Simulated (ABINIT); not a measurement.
## Single-point calculation of TiO

System: TiO (P-6m2, 2 atoms in the cell).
Method: Kohn-Sham DFT of a periodic cell, LDA, PseudoDojo NC SR LDA v0.4.1 standard, no spin polarisation (ABINIT 10.8.3).

The structure derives from an entry of the Crystallography Open Database.

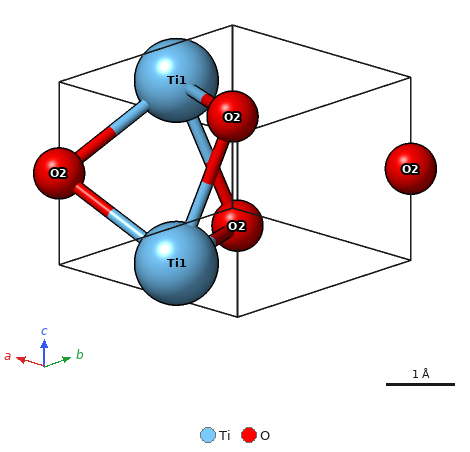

Figure 1. The structure as given in the input (ball-and-stick view of the cell of the calculation, seen at an oblique angle; atoms are numbered from 1 in the order of the input). Near neighbours in the crystal (not all of them lie inside the picture): Ti has 6 O at 2.38 Å; O has 6 Ti at 2.38 Å.

Input
```
# Pseudopotentials
pp_dirpath "./"
pseudos "Ti.upf, O.upf"

# Structure
acell 5.7277598837 5.7277598838 6.1183662737
rprim
     1.0000000000     0.0000000000     0.0000000000
    -0.5000000000     0.8660254038     0.0000000000
     0.0000000000     0.0000000000     1.0000000000
ntypat 2
znucl 22 8
natom 2
typat 1 2
xcart
     1.5155000002     0.8749743329     0.0000000000
     0.0000000000     0.0000000000     1.6188500000 Angstrom

# Plane-wave basis
ecut 35.0

# k points
kptopt 1
ngkpt 8 8 6
nshiftk 1
shiftk 0.0 0.0 0.0

# Exchange and correlation
ixc 7

# Bands and occupations
nband 13
occopt 3
tsmear 0.00183747

# SCF cycle
nstep 100
tolvrs 1.0e-10

# Output
iomode 3
prtwf 0
prtden 0
prteig 0
prtebands 0
enunit 1
```

Launched with:
```bash
abinit run.abi > log 2>&1
```

What the program printed
```
.Version 10.8.3 of ABINIT
 Symmetries : space group P-6 m 2 (#187); Bravais hP (primitive hexag.)
================================================================================
 Values of the parameters that define the memory need of the present run
     intxc =       0    ionmov =       0      iscf =       7    lmnmax =       6
     lnmax =       6     mgfft =      36  mpssoang =       3    mqgrid =    3001
     natom =       2  nloc_mem =       1    nspden =       1   nspinor =       1
    nsppol =       1      nsym =      12    n1xccc =    2501    ntypat =       2
    occopt =       3   xclevel =       1
       mpw =        1738          nfft =       36864          nkpt =          40
================================================================================
================================================================================

--------------------------------------------------------------------------------
------------- Echo of variables that govern the present computation ------------
--------------------------------------------------------------------------------
 -outvars: echo values of preprocessed input variables --------
            acell      5.7277598837E+00  5.7277598838E+00  6.1183662737E+00 Bohr
              amu      4.78800000E+01  1.59994000E+01
             ecut      3.50000000E+01 Hartree
           enunit           1
              ixc           7
         kptrlatt        8    0    0      0    8    0      0    0    6
          kptrlen      3.67101976E+01
            natom           2
            nband          13
            ngfft          32      32      36
             nkpt          40
            nstep         100
             nsym          12
           ntypat           2
           occopt           3
           prtden           0
        prtebands           0
           prteig           0
            prtwf           0
            rprim      1.0000000000E+00  0.0000000000E+00  0.0000000000E+00
                      -5.0000000000E-01  8.6602540380E-01  0.0000000000E+00
                       0.0000000000E+00  0.0000000000E+00  1.0000000000E+00
          spgroup         187
           tolvrs      1.00000000E-10
           tsmear      1.83747000E-03 Hartree
            typat      1  2
           xangst      1.5155000002E+00  8.7497433290E-01  0.0000000000E+00
                       1.2477237997E-09  5.1193550587E-10  1.6188499989E+00
            xcart      2.8638799442E+00  1.6534618564E+00  0.0000000000E+00
                       2.3578562621E-09  9.6741790023E-10  3.0591831369E+00
             xred      6.6666666718E-01  3.3333333353E-01  0.0000000000E+00
                       5.0916855917E-10  1.9502877091E-10  5.0000000000E-01
            znucl       22.00000    8.00000

================================================================================

 chkinp: Checking input parameters for consistency.

================================================================================
== DATASET  1 ==================================================================

--- !DatasetInfo
iteration_state: {dtset: 1, }
dimensions: {natom: 2, nkpt: 40, mband: 13, nsppol: 1, nspinor: 1, nspden: 1, mpw: 1738, }
cutoff_energies: {ecut:  35.0, pawecutdg:  -1.0, }
electrons: {nelect:   1.80000000E+01, charge:   0.00000000E+00, occopt:   3.00000000E+00, tsmear:   1.83747000E-03, }
meta: {optdriver: 0, ionmov: 0, optcell: 0, iscf: 7, paral_kgb: 0, }
...

 Exchange-correlation functional for the present dataset will be:
  LDA: Perdew-Wang 92 LSD fit to Ceperley-Alder data - ixc=7
  J.P.Perdew and Y.Wang, PRB 45, 13244 (1992)

 Real(R)+Recip(G) space primitive vectors, cartesian coordinates (Bohr,Bohr^-1):
 R(1)=  5.7277599  0.0000000  0.0000000  G(1)=  0.1745883  0.1007986  0.0000000
 R(2)= -2.8638799  4.9603856  0.0000000  G(2)=  0.0000000  0.2015972  0.0000000
 R(3)=  0.0000000  0.0000000  6.1183663  G(3)=  0.0000000  0.0000000  0.1634423
 Unit cell volume ucvol=  1.7383440E+02 bohr^3
 Angles (23,13,12)=  9.00000000E+01  9.00000000E+01  1.20000000E+02 degrees

 getcut: wavevector=  0.0000  0.0000  0.0000  ngfft=  32  32  36
         ecut(hartree)=     35.000   => boxcut(ratio)=   2.09781

--- Pseudopotential description ------------------------------------------------
- pspini: atom type   1  psp file is ./Ti.upf
12 -1012 2 -1 1568                            pspcod,pspxc,lmax,lloc,mmax
     nproj     2     2     2

- pspini: atom type   2  psp file is ./O.upf
12 -1012 2 -1 926                             pspcod,pspxc,lmax,lloc,mmax
     nproj     2     2     1

   3.80145923E+02                                ecore*ucvol(ha*bohr**3)
--------------------------------------------------------------------------------

================================================================================

--- !BeginCycle
iteration_state: {dtset: 1, }
solver: {iscf: 7, nstep: 100, nline: 4, wfoptalg: 0, }
tolerances: {tolvrs: 1.00E-10, }
...

     iter   Etot(hartree)      deltaE(h)  residm     vres2
 ETOT  1  -75.715827180111    -7.572E+01 2.354E-01 5.503E+02
 ETOT  2  -74.276606087011     1.439E+00 1.514E-01 5.847E+03
 ETOT  3  -75.898584114104    -1.622E+00 3.718E-02 6.933E+01
 ETOT  4  -75.912686456523    -1.410E-02 1.509E-01 2.121E+01
 ETOT  5  -75.912880222813    -1.938E-04 9.802E-03 1.933E+01
 ETOT  6  -75.916488421580    -3.608E-03 1.403E-03 1.614E+00
 ETOT  7  -75.916816330844    -3.279E-04 1.280E-02 1.823E-01
 ETOT  8  -75.916855686552    -3.936E-05 6.445E-03 4.399E-02
 ETOT  9  -75.916866097839    -1.041E-05 9.791E-03 3.831E-03
 ETOT 10  -75.916867079932    -9.821E-07 1.576E-03 9.036E-06
 ETOT 11  -75.916867085107    -5.175E-09 1.941E-03 1.302E-06
 ETOT 12  -75.916867086036    -9.285E-10 1.821E-04 2.654E-07
 ETOT 13  -75.916867086217    -1.815E-10 1.146E-03 8.413E-10
 ETOT 14  -75.916867086246    -2.926E-11 5.723E-05 5.322E-11

 At SCF step   14       vres2   =  5.32E-11 < tolvrs=  1.00E-10 =>converged.

 Cartesian components of stress tensor (hartree/bohr^3)
  sigma(1 1)=  1.35453897E-03  sigma(3 2)=  0.00000000E+00
  sigma(2 2)=  1.35453897E-03  sigma(3 1)=  0.00000000E+00
  sigma(3 3)=  2.08523314E-03  sigma(2 1)=  1.40457766E-13

--- !ResultsGS
iteration_state: {dtset: 1, }
comment   : Summary of ground state results
lattice_vectors:
- [  5.7277599,   0.0000000,   0.0000000, ]
- [ -2.8638799,   4.9603856,   0.0000000, ]
- [  0.0000000,   0.0000000,   6.1183663, ]
lattice_lengths: [   5.72776,    5.72776,    6.11837, ]
lattice_angles: [ 90.000,  90.000, 120.000, ] # degrees, (23, 13, 12)
lattice_volume:   1.7383440E+02
convergence: {deltae: -2.926E-11, res2:  5.322E-11, residm:  5.723E-05, diffor: null, }
etotal    :  -7.59168671E+01
entropy   :   0.00000000E+00
fermie    :   3.01112409E-01
cartesian_stress_tensor: # hartree/bohr^3
- [  1.35453897E-03,   1.40457766E-13,   0.00000000E+00, ]
- [  1.40457766E-13,   1.35453897E-03,   0.00000000E+00, ]
- [  0.00000000E+00,   0.00000000E+00,   2.08523314E-03, ]
pressure_GPa:  -4.7018E+01
xred      :
- [  6.6667E-01,   3.3333E-01,   0.0000E+00, Ti]
- [  5.0917E-10,   1.9503E-10,   5.0000E-01,  O]
cartesian_forces: # hartree/bohr
- [  9.62773847E-26,  -9.44958157E-25,  -0.00000000E+00, ]
- [ -9.62773847E-26,   9.44958157E-25,  -0.00000000E+00, ]
force_length_stats: {min:   9.49850122E-25, max:   9.49850122E-25, mean:   9.49850122E-25, }
...

 Integrated electronic density in atomic spheres:
 ------------------------------------------------
 Atom  Sphere_radius  Integrated_density
    1        2.00000          9.41168858
    2        2.00000          5.99464985
================================================================================

 ----iterations are completed or convergence reached----

 Mean square residual over all n,k,spin=   40.171E-08; max=  57.228E-06
 reduced coordinates (array xred) for    2 atoms
       0.666666667176      0.333333333528      0.000000000000
       0.000000000509      0.000000000195      0.500000000000
 rms dE/dt=  4.0773E-24; max dE/dt=  1.1029E-24; dE/dt below (all hartree)
    1       0.000000000000      0.000000000000      0.000000000000
    2       0.000000000000     -0.000000000000      0.000000000000

 cartesian coordinates (angstrom) at end:
    1      1.51550000020000     0.87497433290000     0.00000000000000
    2      0.00000000124772     0.00000000051194     1.61884999890153

 cartesian forces (hartree/bohr) at end:
    1      0.00000000000000    -0.00000000000000    -0.00000000000000
    2     -0.00000000000000     0.00000000000000    -0.00000000000000
 frms,max,avg= 5.4839622E-25 9.4495816E-25   0.000E+00  0.000E+00  0.000E+00 h/b

 cartesian forces (eV/Angstrom) at end:
    1      0.00000000000000    -0.00000000000000    -0.00000000000000
    2     -0.00000000000000     0.00000000000000    -0.00000000000000
 frms,max,avg= 2.8199668E-23 4.8591702E-23   0.000E+00  0.000E+00  0.000E+00 e/A
 length scales=  5.727759883700  5.727759883800  6.118366273700 bohr
              =  3.030999997922  3.030999997975  3.237699997803 angstroms
 Fermi (or HOMO) energy (eV) =   8.19369   Average Vxc (eV)= -11.85454
 Eigenvalues (   eV  ) for nkpt=  40  k points:
 kpt#   1, nband= 13, wtk=  0.00260, kpt=  0.0000  0.0000  0.0000 (reduced coord)
 -49.25828  -25.85591  -25.52774  -25.52774  -11.16410    3.70299    4.33735    4.33735
   5.84474    8.74778    9.17790    9.20670    9.57850
 prteigrs : prtvol=0 or 1, do not print more k-points.

--- !EnergyTerms
iteration_state     : {dtset: 1, }
comment             : Components of total free energy in Hartree
kinetic             :  3.41068142875322E+01
hartree             :  1.53492203571193E+01
xc                  : -1.26280276427464E+01
Ewald energy        : -5.54242365869195E+01
psp_core            :  2.18682800290088E+00
local_psp           : -5.72246022613357E+01
non_local_psp       : -2.28282917572011E+00
internal            : -7.59168330191693E+01
'-kT*entropy'       : -3.40670769501936E-05
total_energy        : -7.59168670862463E+01
total_energy_eV     : -2.06580319286865E+03
band_energy         : -8.88168701914377E+00
...

 Cartesian components of stress tensor (hartree/bohr^3)
  sigma(1 1)=  1.35453897E-03  sigma(3 2)=  0.00000000E+00
  sigma(2 2)=  1.35453897E-03  sigma(3 1)=  0.00000000E+00
  sigma(3 3)=  2.08523314E-03  sigma(2 1)=  1.40457766E-13

-Cartesian components of stress tensor (GPa)         [Pressure= -4.7018E+01 GPa]
- sigma(1 1)=  3.98519125E+01  sigma(3 2)=  0.00000000E+00
- sigma(2 2)=  3.98519124E+01  sigma(3 1)=  0.00000000E+00
- sigma(3 3)=  6.13496770E+01  sigma(2 1)=  4.13241015E-09

== END DATASET(S) ==============================================================
================================================================================

 -outvars: echo values of variables after computation  --------
            acell      5.7277598837E+00  5.7277598838E+00  6.1183662737E+00 Bohr
           etotal     -7.5916867086E+01
            fcart      9.6277384684E-26 -9.4495815736E-25 -0.0000000000E+00
                      -9.6277384684E-26  9.4495815736E-25 -0.0000000000E+00
            rprim      1.0000000000E+00  0.0000000000E+00  0.0000000000E+00
                      -5.0000000000E-01  8.6602540380E-01  0.0000000000E+00
                       0.0000000000E+00  0.0000000000E+00  1.0000000000E+00
           strten      1.3545389734E-03  1.3545389724E-03  2.0852331361E-03
                       0.0000000000E+00  0.0000000000E+00  1.4045776598E-13
           xangst      1.5155000002E+00  8.7497433290E-01  0.0000000000E+00
                       1.2477237997E-09  5.1193550587E-10  1.6188499989E+00
             xred      6.6666666718E-01  3.3333333353E-01  0.0000000000E+00
                       5.0916855917E-10  1.9502877091E-10  5.0000000000E-01
 Calculation completed.
```

Key numbers

- outcome: converged
- space group (tolerance 0.01 Å): P-6m2 (187)
- electrons treated: 18
- free energy: −2065.8032 eV
- Fermi energy: 8.194 eV
- gap on the k-point mesh: none (metallic)
- pressure: −47.02 GPa
- largest force (length of the vector): under 0.001 eV/Å
- hardware: 1 thread of Intel Xeon (Sapphire Rapids), 32 GiB of memory available, shared host
- wall time: 29 s
- peak memory: 0.07 GiB

Points of doubt noted for this run: cutoff too low for stress. The cell is under a tension of 47 GPa at this level, so it is not at its equilibrium volume.
